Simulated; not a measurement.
# The crystal structure of BaTiO₃

BaTiO₃ in the trigonal space group R3m, a = 5.576 Å and c = 6.841 Å. Cell and atoms were relaxed with LDA.

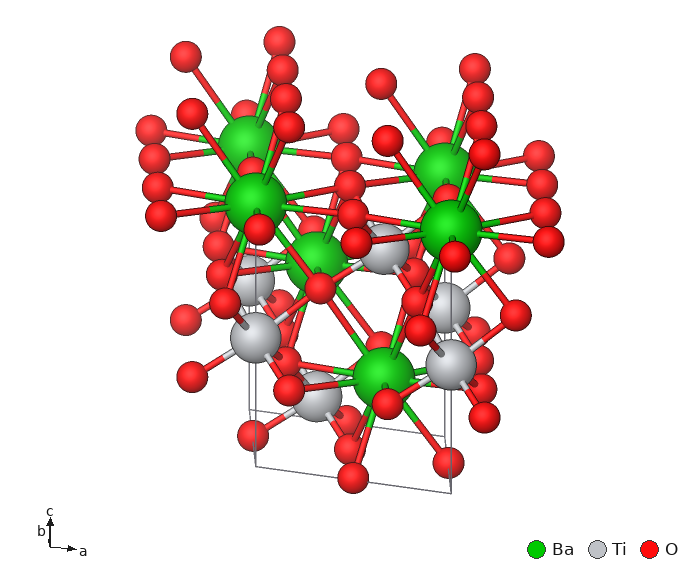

Atoms beyond the cell are drawn where they complete the neighbours of those inside.

Around each Ba lie twelve O, at the corners of a cuboctahedron, 2.74–2.84 Å away. Around each Ti lie six O, at the corners of a distorted octahedron, three at 1.89 Å and three at 2.06 Å. The BaO₁₂ cuboctahedra share faces and corners with one another. The TiO₆ octahedra share corners with one another. Each O is bound to four Ba and two Ti. The bonds link all atoms into one three-dimensional net.

The conventional cell holds 3 formula units in 184.2 Å³, which makes a density of 6.31 g/cm³.

The run (cell relaxation, LDA, BaTiO3, 5 atoms, k-mesh 8×8×8, cutoff 420 eV) took 77 s on 4 threads of Arm Neoverse V1, shared host.
